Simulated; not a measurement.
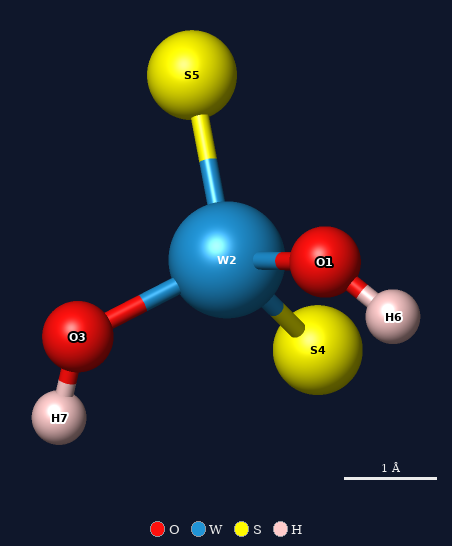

Figure 1. The structure as given in the input (ball-and-stick view, seen at a tilt; atoms are numbered from 1 in the order of the input). Sticks mark near contacts. Bond lengths as drawn: H–O 0.96 Å, O–W 1.87 Å and S–W 2.12 to 2.13 Å.

## Run report: WH2S2O2, molecular dynamics (part 1 of 2)

System: WH2S2O2.
Method: RKS BLYP-d3bj/def2-SVP.

The geometry comes from this level: PBE0-D4/def2-TZVP. Figures and captions count atoms from 1; the log counts them from 0 in places.

Input file
```yaml
crystal:
  periodic: [false, false, false]
  atoms:
    - {symbol: O, position_ang: [-0.559311, 1.016054, -1.276762]}
    - {symbol: W, position_ang: [0.326423, 0.139744, 0.119241]}
    - {symbol: O, position_ang: [0.276217, -1.712066, -0.144502]}
    - {symbol: S, position_ang: [-0.589990, 0.627640, 1.971050]}
    - {symbol: S, position_ang: [2.358822, 0.763373, 0.122087]}
    - {symbol: H, position_ang: [-1.439412, 1.390220, -1.182733]}
    - {symbol: H, position_ang: [-0.311450, -2.293064, 0.345920]}
basis:
  gaussian: {orbitals: def2-SVP}
hamiltonian: {xc: {name: BLYP}, dispersion: d3bj}
md: {timestep: 1 fs, n_steps: 20, ensemble: nvt_nose_hoover, temperature: 300, initial_velocities: maxwell_boltzmann, seed: 296}
```

Hardware: 4 threads of Arm Neoverse V1, 23 GiB of memory available, shared host.

Run as:
```bash
dft run in.yaml --threads 4 --pin off --events-out ev --progress --plain --max-ram 10444MiB
```

Log
```
Functional definition: BLYP
  name "BLYP"
  cite "Becke, Phys. Rev. A 38, 3098 (1988) doi:10.1103/PhysRevA.38.3098"
  cite "Lee, Yang & Parr, Phys. Rev. B 37, 785 (1988) doi:10.1103/PhysRevB.37.785"
  parameter beta = 0.0042
  parameter a = 0.04918
  parameter b = 0.132
  parameter c = 0.2533
  parameter d = 0.349
  exchange = b88_x(beta = beta)
  correlation = lyp_c(a = a, b = b, c = c, d = d)
1119 factors; their error is unknown
mean field evaluation 1: about -27605.6514 eV, gradient 8.2e1 eV
mean field evaluation 2: about -27420.2323 eV, gradient 2.8e2 eV
mean field evaluation 4: about -27617.2398 eV, gradient 1.2e1 eV
mean field evaluation 8: about -27617.5934 eV, gradient 1.1e0 eV
mean field evaluation 16: about -27617.5271 eV, gradient 1.9e-3 eV
mean field -27617.52714313 eV, -1014.9254026777 hartree, gradient 6.9e-5 eV, S^2 0.000000; 0 other end points of the search recorded, 0 dependent functions left out
the calculation of the forces begins
reference -27617.52754021 eV, -1014.9254172703 hartree; 32, 32 occupied and 74, 74 virtual orbitals, 1119 factors
md step     0: t =     0.00 fs  T =   300.0 K  F+E_penalty+E_count = -27618.05339992 eV  E_kin = 0.193890 eV  conserved = -27617.85950992 eV  (31 SCF iters)
these checks for a lower state are left out or cut short: starts, cluster_reference, orbital_swaps, neighbouring_geometries, increment
1119 factors; their error is unknown
mean field -27617.49856349 eV, -1014.9243523953 hartree, gradient 1.9e-5 eV, S^2 0.000000; 0 other end points of the search recorded, 0 dependent functions left out
[... from here on the field's lines of each further geometry are left out, up to the last ...]
md step     1: t =     1.00 fs  T =   262.0 K  F+E_penalty+E_count = -27618.02426060 eV  E_kin = 0.169330 eV  conserved = -27617.85493116 eV  (32 SCF iters, 13 dispersion substeps)
md step     2: t =     2.00 fs  T =   275.8 K  F+E_penalty+E_count = -27618.03443796 eV  E_kin = 0.178227 eV  conserved = -27617.85621572 eV  (32 SCF iters, 13 dispersion substeps)
md step     3: t =     3.00 fs  T =   319.4 K  F+E_penalty+E_count = -27618.06709586 eV  E_kin = 0.206434 eV  conserved = -27617.86067396 eV  (32 SCF iters, 13 dispersion substeps)
md step     4: t =     4.00 fs  T =   312.2 K  F+E_penalty+E_count = -27618.06144811 eV  E_kin = 0.201786 eV  conserved = -27617.85967987 eV  (33 SCF iters, 13 dispersion substeps)
md step     5: t =     5.00 fs  T =   266.2 K  F+E_penalty+E_count = -27618.02822557 eV  E_kin = 0.172061 eV  conserved = -27617.85618673 eV  (33 SCF iters, 13 dispersion substeps)
md step     6: t =     6.00 fs  T =   251.6 K  F+E_penalty+E_count = -27618.01786616 eV  E_kin = 0.162598 eV  conserved = -27617.85529786 eV  (32 SCF iters, 13 dispersion substeps)
md step     7: t =     7.00 fs  T =   287.5 K  F+E_penalty+E_count = -27618.04378178 eV  E_kin = 0.185830 eV  conserved = -27617.85799435 eV  (33 SCF iters, 13 dispersion substeps)
md step     8: t =     8.00 fs  T =   316.9 K  F+E_penalty+E_count = -27618.06576797 eV  E_kin = 0.204834 eV  conserved = -27617.86099266 eV  (33 SCF iters, 13 dispersion substeps)
md step     9: t =     9.00 fs  T =   285.0 K  F+E_penalty+E_count = -27618.04303257 eV  E_kin = 0.184214 eV  conserved = -27617.85889157 eV  (32 SCF iters, 13 dispersion substeps)
md step    10: t =    10.00 fs  T =   238.3 K  F+E_penalty+E_count = -27618.00834901 eV  E_kin = 0.154011 eV  conserved = -27617.85442567 eV  (33 SCF iters, 13 dispersion substeps)
md step    11: t =    11.00 fs  T =   253.5 K  F+E_penalty+E_count = -27618.02088007 eV  E_kin = 0.163839 eV  conserved = -27617.85714767 eV  (34 SCF iters, 13 dispersion substeps)
md step    12: t =    12.00 fs  T =   285.3 K  F+E_penalty+E_count = -27618.04525441 eV  E_kin = 0.184403 eV  conserved = -27617.86098505 eV  (34 SCF iters, 13 dispersion substeps)
md step    13: t =    13.00 fs  T =   260.0 K  F+E_penalty+E_count = -27618.02678341 eV  E_kin = 0.168018 eV  conserved = -27617.85892833 eV  (34 SCF iters, 13 dispersion substeps)
md step    14: t =    14.00 fs  T =   209.1 K  F+E_penalty+E_count = -27617.99053887 eV  E_kin = 0.135153 eV  conserved = -27617.85557827 eV  (34 SCF iters, 13 dispersion substeps)
md step    15: t =    15.00 fs  T =   201.0 K  F+E_penalty+E_count = -27617.98514839 eV  E_kin = 0.129914 eV  conserved = -27617.85546080 eV  (34 SCF iters, 13 dispersion substeps)
md step    16: t =    16.00 fs  T =   238.4 K  F+E_penalty+E_count = -27618.01243020 eV  E_kin = 0.154055 eV  conserved = -27617.85864630 eV  (34 SCF iters, 13 dispersion substeps)
md step    17: t =    17.00 fs  T =   255.6 K  F+E_penalty+E_count = -27618.02581506 eV  E_kin = 0.165188 eV  conserved = -27617.86095530 eV  (34 SCF iters, 13 dispersion substeps)
md step    18: t =    18.00 fs  T =   215.0 K  F+E_penalty+E_count = -27617.99613198 eV  E_kin = 0.138948 eV  conserved = -27617.85757186 eV  (33 SCF iters, 13 dispersion substeps)
md step    19: t =    19.00 fs  T =   184.8 K  F+E_penalty+E_count = -27617.97316657 eV  E_kin = 0.119440 eV  conserved = -27617.85417265 eV  (33 SCF iters, 13 dispersion substeps)
the calculation of the forces begins
reference -27617.49660078 eV, -1014.9242802670 hartree; 32, 32 occupied and 74, 74 virtual orbitals, 1119 factors
1119 factors; their error is unknown
mean field evaluation 192: about -27617.4667 eV, gradient 5.4e0 eV
mean field -27617.49620243 eV, -1014.9242656281 hartree, gradient 1.7e-5 eV, S^2 0.000000; 1 other end points of the search recorded, 0 dependent functions left out
the calculation of the forces begins
reference -27617.49660078 eV, -1014.9242802670 hartree; 32, 32 occupied and 74, 74 virtual orbitals, 1119 factors
md step    20: t =    20.00 fs  T =   222.3 K  F+E_penalty+E_count = -27618.00144447 eV  E_kin = 0.143663 eV  conserved = -27617.85829644 eV  (33 SCF iters, 13 dispersion substeps)
```

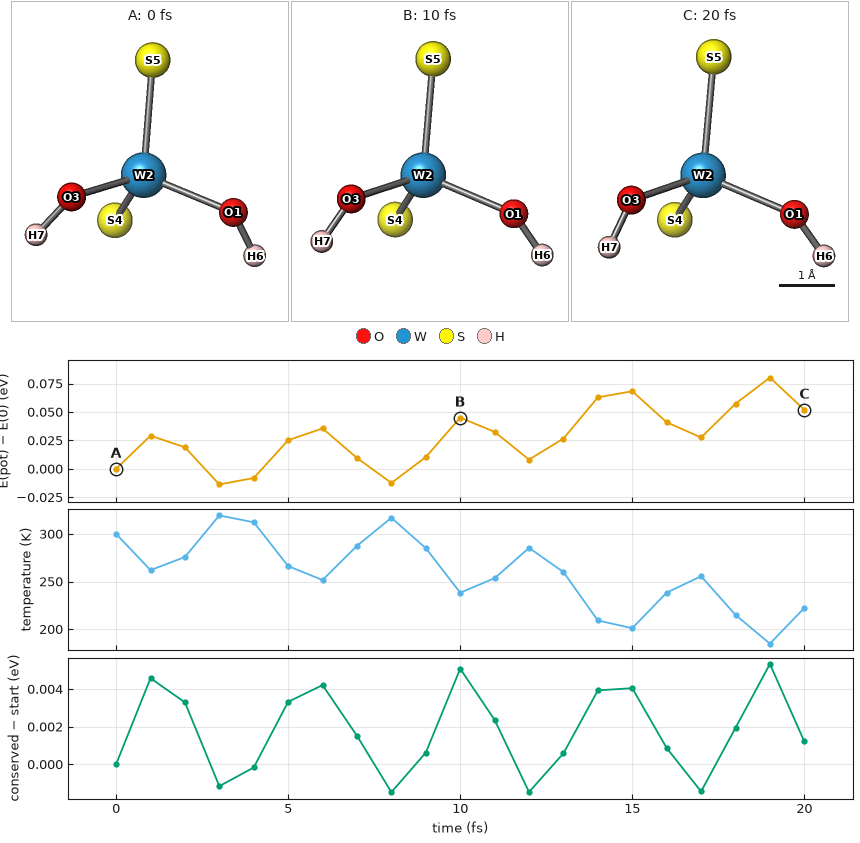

Figure 2. Frames of the molecular dynamics (ball-and-stick, seen at a tilt) above the curves, on which the letters mark them. The trajectory kept here has 21 frames over 20 fs. The temperature starts at 300 K, ranges from 185 to 319 K and averages 233 K over the second half. The potential energy ends 0.052 eV above its first value. The conserved quantity stays within 0.0068 eV. After an unweighted best fit of the last frame on the first, the root-mean-square displacement is 0.17 Å.

```
Total energy: -27618.00184282 eV, -1014.9428475695 hartree
Atom 0 at    -0.591955     0.988024    -1.337733 Å, force     1.900035    -0.876139     0.813271 eV/Å
Atom 1 at     0.324321     0.135488     0.127474 Å, force    -0.175893    -0.562487    -1.466773 eV/Å
Atom 2 at     0.231438    -1.782097    -0.220298 Å, force     0.893308     1.491522     0.099387 eV/Å
Atom 3 at    -0.585188     0.658058     2.008558 Å, force    -0.131845     0.014133     0.212853 eV/Å
Atom 4 at     2.412081     0.808517     0.128860 Å, force    -0.618255    -0.290812     0.036682 eV/Å
Atom 5 at    -1.445241     1.362708    -1.514827 Å, force    -1.267946     0.556178     0.014774 eV/Å
Atom 6 at    -0.540120    -2.336278    -0.061123 Å, force    -0.599405    -0.332395     0.289806 eV/Å
Dipole moment:    -0.756717    -0.211698    -0.269885 e Å
```

Trajectory as extended XYZ (Å, eV, eV/Å), 21 frames, from step=0 to step=20
```
7
Properties=species:S:1:pos:R:3:forces:R:3 step=0 time_fs=0.0 energy=-27618.05340 temperature=300.0
O    -0.5593    1.0161   -1.2768    0.2241   0.2571  -0.8110
W     0.3264    0.1397    0.1192   -0.1888  -0.2061  -0.3572
O     0.2762   -1.7121   -0.1445    0.4781  -0.5724  -0.4667
S    -0.5900    0.6276    1.9710   -0.5645   0.3389   1.2332
S     2.3588    0.7634    0.1221    1.3183   0.4130   0.0223
H    -1.4394    1.3902   -1.1827   -0.7706   0.3321   0.0041
H    -0.3115   -2.2931    0.3459   -0.4966  -0.5626   0.3753
7
Properties=species:S:1:pos:R:3:forces:R:3 step=1 time_fs=1.0 energy=-27618.02426 temperature=262.0
O    -0.5616    1.0137   -1.2778    1.2122  -0.1855  -0.8068
W     0.3265    0.1399    0.1203   -0.2010  -0.3238  -0.5503
O     0.2730   -1.7149   -0.1482    0.7740  -0.1741  -0.6497
S    -0.5879    0.6281    1.9689   -0.6099   0.3616   1.3234
S     2.3590    0.7649    0.1223    1.3005   0.4054   0.0276
H    -1.4261    1.3841   -1.2141   -1.7020   0.7356   0.0732
H    -0.3201   -2.2988    0.3159   -0.7738  -0.8193   0.5827
7
Properties=species:S:1:pos:R:3:forces:R:3 step=2 time_fs=2.0 energy=-27618.03444 temperature=275.8
O    -0.5632    1.0112   -1.2794    1.1976  -0.1949  -0.7172
W     0.3265    0.1401    0.1214   -0.2280  -0.4374  -0.7291
O     0.2702   -1.7179   -0.1522    0.6284  -0.2268  -0.4840
S    -0.5860    0.6286    1.9671   -0.6503   0.3834   1.4098
S     2.3597    0.7666    0.1225    1.2746   0.3947   0.0317
H    -1.4291    1.3851   -1.2448   -1.6195   0.7016   0.0528
H    -0.3363   -2.3123    0.2915   -0.6027  -0.6205   0.4362
7
Properties=species:S:1:pos:R:3:forces:R:3 step=3 time_fs=3.0 energy=-27618.06710 temperature=319.4
O    -0.5641    1.0087   -1.2814    0.2420   0.2119  -0.6428
W     0.3266    0.1402    0.1224   -0.2641  -0.5459  -0.8909
O     0.2678   -1.7210   -0.1566    0.1579  -0.6069  -0.1147
S    -0.5843    0.6293    1.9658   -0.6848   0.4032   1.4892
S     2.3606    0.7684    0.1227    1.2402   0.3807   0.0346
H    -1.4475    1.3928   -1.2750   -0.5893   0.2497   0.0416
H    -0.3581   -2.3318    0.2713   -0.1020  -0.0925   0.0829
7
Properties=species:S:1:pos:R:3:forces:R:3 step=4 time_fs=4.0 energy=-27618.06145 temperature=312.2
O    -0.5649    1.0062   -1.2838   -0.8612   0.6889  -0.6325
W     0.3266    0.1403    0.1234   -0.3011  -0.6490  -1.0435
O     0.2655   -1.7245   -0.1610   -0.3298  -0.9945   0.2220
S    -0.5828    0.6301    1.9649   -0.7116   0.4190   1.5542
S     2.3620    0.7703    0.1230    1.1932   0.3624   0.0369
H    -1.4717    1.4029   -1.3047    0.5933  -0.2757   0.0990
H    -0.3810   -2.3521    0.2518    0.4172   0.4489  -0.2361
```
